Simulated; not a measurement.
**FeNH (singlet): the correlation ladder at distance Fe1–N2 = 1.720 Å, def2-SVP**

How much of the correlation energy of FeNH (singlet) does each wave-function method recover here?

Program: an electronic-structure code, Gaussian basis. Level of theory: def2-SVP, core rule «outside noble gas», up to 10 orbitals frozen. These are calculated values, not measurements.

To be run: UHF; CCSD(T) on RHF; CCSD(T) on UHF; CISD; CCSDT(Q) on RHF; CCSDT(Q) on UHF; CASSCF and MRCISD+Q, 2 electrons in 2 orbitals; CASSCF and NEVPT2, 2 electrons in 2 orbitals; CASSCF and NEVPT2, 14 electrons in 11 orbitals.

45 further runs of the same task are left out: 12 for a known fault of the program, 1 for a mislabelled method, 26 that didn't finish, 6 set aside as unsound or not needed.

## Step 1: The geometry

The geometry derives from a PBE0/def2-TZVP stationary point (not a proven minimum). One bond is set to the value named and the two fragments are kept rigid.

3 atoms, charge 0, spin multiplicity 1.

Atoms are counted from 1 here; the program's logs count them from 0.

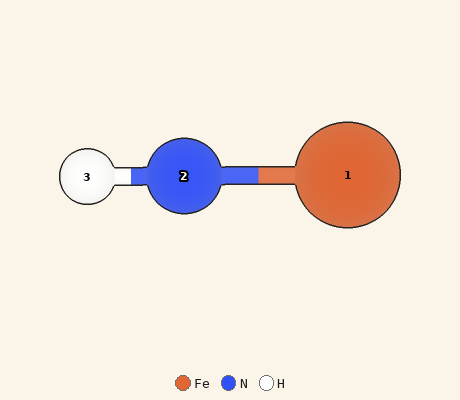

The structure; iron orange, nitrogen blue, hydrogen white; atoms are numbered from 1 in the order of the file.

Geometry (Å):

```
Fe    0.0000    0.0000   -1.4864
N     0.0000    0.0000    0.2336
H     0.0000    0.0000    1.2528
```

In the tables R marks a restricted determinant and U an unrestricted one; 'valence' is the active space of 14 electrons in 11 orbitals; 'pair' is the active space of 2 electrons in 2 orbitals; energies count from the table's Hartree-Fock row.

## Step 2: UHF

in.yaml

```yaml
crystal:
  periodic: [false, false, false]
  atoms:
    - {symbol: Fe, position_ang: [0.000000, 0.000000, -1.486399]}
    - {symbol: N, position_ang: [0.000000, 0.000000, 0.233601]}
    - {symbol: H, position_ang: [0.000000, 0.000000, 1.252799]}
basis:
  gaussian: {orbitals: def2-SVP}
magnetization: {spin_polarized: true, initial_magnetization: 0}
hamiltonian: {xc: hf}
output: {orbitals: {seedname: orbitals}}
```

On the command line:

```bash
dft run in.yaml --threads 1 --pin off --events-out ev --progress --plain --max-ram 2393MiB
```

What it wrote, shortened:

```text
Functional definition: HF
  name "HF"
  cite "Fock, Z. Phys. 61, 126 (1930) doi:10.1007/BF01340294"
  parent pbe
[...]
530 factors; integrals over basis functions are off by at most 7.9e-4 eV
[...]
mean field -35839.89530149 eV, -1317.0918591761 hartree, gradient 1.7e-6 eV, S^2 2.900443; 18 other end points of the search recorded, 0 dependent functions left out
reference -35839.89530149 eV, -1317.0918591761 hartree; 17, 17 occupied and 33, 33 virtual orbitals, 530 factors
Total energy: -35839.89530149 eV, -1317.0918591761 hartree
```

It took 7.5 s on 1 thread of Intel Xeon 6975P-C, shared host.

From the report: ⟨S²⟩ of the determinant 2.900 (pure singlet: 0.00). The determinant is far from a pure spin state, so its energy mixes those of several spin states (harmless only where they are near-degenerate, as at dissociation).

The unrestricted solution breaks the spin symmetry, so the restricted determinant is unstable here.

## Step 3: CCSD(T) on RHF

in.yaml: that of step 2 with these lines changed.

```diff
@@ -8,4 +8,3 @@
   gaussian: {orbitals: def2-SVP}
-magnetization: {spin_polarized: true, initial_magnetization: 0}
-hamiltonian: {xc: hf}
-output: {orbitals: {seedname: orbitals}}
+magnetization: {spin_polarized: false}
+correlation: {method: ccsd_t, electrons: outside_noble_gas}
```

Launched as before.

What it wrote, shortened:

```text
Functional definition: HF
  name "HF"
  cite "Fock, Z. Phys. 61, 126 (1930) doi:10.1007/BF01340294"
  parent pbe
[...]
530 factors; integrals over basis functions are off by at most 7.9e-4 eV
[...]
mean field -35835.20903679 eV, -1316.9196421249 hartree, gradient 3.7e-6 eV, S^2 0.000000; 17 other end points of the search recorded, 0 dependent functions left out; unrestricted orbitals would lower it
[...]
determinant -35835.20903679 eV, -1316.9196421249 hartree, with singles and doubles -35846.48074204 eV, -1317.3338696526 hartree
determinant -35834.93852568 eV, -1316.9097010249 hartree, with singles and doubles -35845.85122504 eV, -1317.3107353296 hartree
determinant -35834.72026827 eV, -1316.9016802131 hartree, with singles and doubles -35846.33743354 eV, -1317.3286031623 hartree
determinant -35834.10509178 eV, -1316.8790728941 hartree, with singles and doubles -35843.50584654 eV, -1317.2245442593 hartree
[...]
determinant -35834.72026827 eV, -1316.9016802131 hartree, with singles and doubles -35846.57713287 eV, -1317.3374119504 hartree
determinant -35832.48087570 eV, -1316.8193840541 hartree, with singles and doubles -35846.87345796 eV, -1317.3483016965 hartree
[...]
unrestricted determinant -35839.89530149 eV, -1317.0918591760 hartree, S^2 2.9004
10 core orbitals not correlated: weight in the atoms' cores, before any rotation towards them, 0.999 or more for the frozen orbitals, at most 0.000 for the correlated occupied ones
reference -35835.20903679 eV, -1316.9196421249 hartree; 7, 7 occupied and 33, 33 virtual orbitals, 530 factors
second order -10.22246222 eV of doubles, -0.00000000 eV of singles
cycle   1  -11.53307597 eV  change   -8.6e-6 eV  update   4.7e-6
perturbative correction -1.76898014 eV, -0.0650088209 hartree
WARN: the results are in doubt because among natural orbitals full CI differs from the method by -0.401 eV
Total energy: -35848.51109290 eV, -1317.4084836704 hartree
In doubt: among natural orbitals full CI differs from the method by -0.401 eV
```

Run time: 20 s. Hardware: 1 thread of Intel Xeon 6975P-C, shared host.

From the report: correlation -13.3021 eV; T1 0.177; largest double amplitude 0.12. The program marks this result as in doubt; its last lines say why.

## Step 4: CCSD(T) on UHF

in.yaml: that of step 3 with these lines changed.

```diff
@@ -8,3 +8,3 @@
   gaussian: {orbitals: def2-SVP}
-magnetization: {spin_polarized: false}
+magnetization: {spin_polarized: true, initial_magnetization: 0}
 correlation: {method: ccsd_t, electrons: outside_noble_gas}
```

Launched as before.

What it wrote, shortened:

```text
Functional definition: HF
  name "HF"
  cite "Fock, Z. Phys. 61, 126 (1930) doi:10.1007/BF01340294"
  parent pbe
[...]
530 factors; integrals over basis functions are off by at most 7.9e-4 eV
[...]
mean field -35839.89530149 eV, -1317.0918591761 hartree, gradient 6.0e-8 eV, S^2 2.900443; 106 other end points of the search recorded, 0 dependent functions left out
determinant -35839.89530149 eV, -1317.0918591761 hartree, with singles and doubles -35848.34859501 eV, -1317.4025119832 hartree
determinant -35839.81200977 eV, -1317.0887982618 hartree, with singles and doubles -35847.83903931 eV, -1317.3837861566 hartree
determinant -35839.81081355 eV, -1317.0887543018 hartree, with singles and doubles -35847.83331049 eV, -1317.3835756262 hartree
determinant -35839.79067560 eV, -1317.0880142456 hartree, with singles and doubles -35848.30350365 eV, -1317.4008549061 hartree
[...]
determinant -35838.08997392 eV, -1317.0255146118 hartree, with singles and doubles -35848.48253345 eV, -1317.4074341299 hartree
determinant -35837.98765283 eV, -1317.0217543809 hartree, with singles and doubles -35848.33849607 eV, -1317.4021408542 hartree
10 core orbitals not correlated: weight in the atoms' cores, before any rotation towards them, 0.999 or more for the frozen orbitals, at most 0.000 for the correlated occupied ones
reference -35839.89530149 eV, -1317.0918591761 hartree; 7, 7 occupied and 33, 33 virtual orbitals, 530 factors
second order -7.03592204 eV of doubles, -0.00000000 eV of singles
cycle   1  -8.83476208 eV  change   -4.8e-6 eV  update   6.6e-6
[...]
cycle   4  -8.83478973 eV  change   -8.4e-6 eV  update   4.4e-6
perturbative correction -0.75033790 eV, -0.0275744091 hartree
WARN: the results are in doubt because among natural orbitals the method converges to other amplitudes
Total energy: -35849.48042911 eV, -1317.4441061193 hartree
In doubt: among natural orbitals the method converges to other amplitudes
```

Wall time 87 s (1 thread of Intel Xeon 6975P-C, shared host).

From the report: ⟨S²⟩ of the determinant 2.900 (pure singlet: 0.00); correlation -9.5851 eV; T1 0.072; largest double amplitude 0.26. The determinant is far from a pure spin state, so its energy mixes those of several spin states (harmless only where they are near-degenerate, as at dissociation). Mind the lines of doubt at the end of the log.

## Step 5: CISD

in.yaml: that of step 4 with these lines changed.

```diff
@@ -8,3 +8,2 @@
   gaussian: {orbitals: def2-SVP}
-magnetization: {spin_polarized: true, initial_magnetization: 0}
-correlation: {method: ccsd_t, electrons: outside_noble_gas}
+correlation: {active_space: {ras: {orbitals: [7, 0, 33], electrons: 14, max_holes: 2, max_particles: 2}, fixed_orbitals: true}}
```

Launched as before.

What it wrote, shortened:

```text
Functional definition: HF
  name "HF"
  cite "Fock, Z. Phys. 61, 126 (1930) doi:10.1007/BF01340294"
  parent pbe
[...]
530 factors; integrals over basis functions are off by at most 7.9e-4 eV
[...]
mean field -35835.20903679 eV, -1316.9196421249 hartree, gradient 3.7e-6 eV, S^2 0.000000; 16 other end points of the search recorded, 0 dependent functions left out
reference -35835.20903679 eV, -1316.9196421249 hartree; 17, 17 occupied and 33, 33 virtual orbitals, 530 factors
state -35844.81440218 eV, -1317.2726327924 hartree
Total energy: -35844.81440218 eV, -1317.2726327924 hartree
```

Run time: 4.1 s. Hardware: 1 thread of Intel Xeon 6975P-C, shared host.

From the report: 38,622 determinants.

## Step 6: CCSDT(Q) on RHF

in.yaml: that of step 5 with these lines changed.

```diff
@@ -8,2 +8,3 @@
   gaussian: {orbitals: def2-SVP}
-correlation: {active_space: {ras: {orbitals: [7, 0, 33], electrons: 14, max_holes: 2, max_particles: 2}, fixed_orbitals: true}}
+magnetization: {spin_polarized: false}
+correlation: {method: ccsdt_q, electrons: outside_noble_gas}
```

Same command.

What it wrote, shortened:

```text
Functional definition: HF
  name "HF"
  cite "Fock, Z. Phys. 61, 126 (1930) doi:10.1007/BF01340294"
  parent pbe
[...]
897 factors; integrals over basis functions are off by at most 1.7e-7 eV
[...]
mean field -35835.20919499 eV, -1316.9196479386 hartree, gradient 4.1e-6 eV, S^2 0.000000; 18 other end points of the search recorded, 0 dependent functions left out; unrestricted orbitals would lower it
[...]
determinant -35835.20919499 eV, -1316.9196479386 hartree, with singles and doubles -35846.48093399 eV, -1317.3338767068 hartree
determinant -35834.93868129 eV, -1316.9097067437 hartree, with singles and doubles -35845.85140844 eV, -1317.3107420693 hartree
determinant -35834.72045936 eV, -1316.9016872357 hartree, with singles and doubles -35846.33764248 eV, -1317.3286108407 hartree
determinant -35834.10526154 eV, -1316.8790791327 hartree, with singles and doubles -35843.50604581 eV, -1317.2245515827 hartree
[...]
determinant -35834.72045936 eV, -1316.9016872357 hartree, with singles and doubles -35846.57734338 eV, -1317.3374196866 hartree
determinant -35832.48103371 eV, -1316.8193898609 hartree, with singles and doubles -35846.87365974 eV, -1317.3483091117 hartree
[...]
unrestricted determinant -35839.89546444 eV, -1317.0918651646 hartree, S^2 2.9004
10 core orbitals not correlated: weight in the atoms' cores, before any rotation towards them, 0.999 or more for the frozen orbitals, at most 0.000 for the correlated occupied ones
reference -35835.20919499 eV, -1316.9196479386 hartree; 7, 7 occupied and 33, 33 virtual orbitals, 897 factors
second order -10.22250767 eV of doubles, -0.00000000 eV of singles
cycle   1  -9.22761595 eV  change    9.9e-1 eV  update   3.2e-1
[...]
cycle  68  -13.10496939 eV  change    1.0e-7 eV  update   3.9e-7
perturbative correction -1.95197987 eV, -0.0717339370 hartree
WARN: the results are in doubt because among natural orbitals full CI differs from the method by +1.195 eV
Total energy: -35850.26614425 eV, -1317.4729806179 hartree
In doubt: among natural orbitals full CI differs from the method by +1.195 eV
```

Wall time 41 s (1 thread of Intel Xeon 6975P-C, shared host).

From the report: correlation -15.0569 eV; T1 0.223; largest double amplitude 0.20. The program marks this result as in doubt; its last lines say why.

(Continued in part 2 of 2.)
